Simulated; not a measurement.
# K₃CrF₆: crystal structure

K₃CrF₆, cubic, space group Fm3̄m (No. 225), with a = 8.710 Å. Cell and atoms were relaxed with PBEsol.

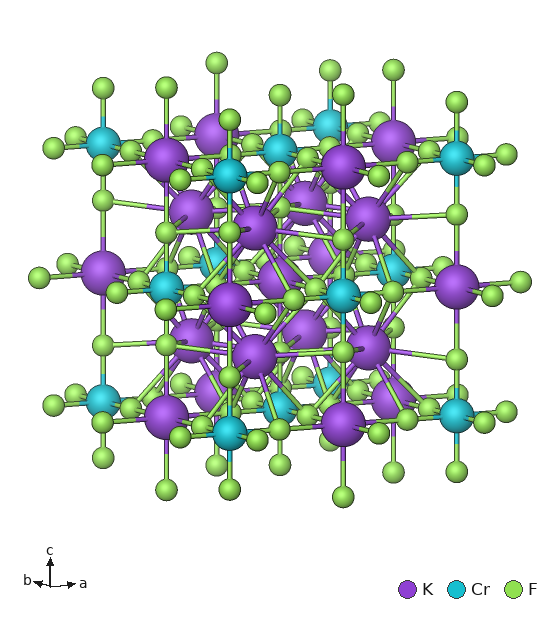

Atoms beyond the cell are drawn where they complete the neighbours of those inside.

Of the 12 K atoms in the cell, 8 have twelve F neighbours, 3.09 Å away, at the corners of a distorted cuboctahedron. The other 4 have six F neighbours, 2.45 Å away, at the corners of a regular octahedron. Each Cr has six F neighbours, 1.90 Å away, at the corners of a regular octahedron. No two CrF₆ octahedra have an atom in common. Each F is bound to one Cr and five K. Taken together, the bonds run through the whole crystal in three dimensions.

The conventional cell holds 4 formula units in 660.7 Å³, which makes a density of 2.85 g/cm³. The structure is taken as given: this run doesn't tell whether it is the form that the compound takes at room conditions.

Cost of the run (cell relaxation, PBEsol, spin-polarised, K3CrF6, 10 atoms, k-mesh 5×5×5, cutoff 420 eV): 9.9 s of wall time on 4 threads of Arm Neoverse V2, shared host.
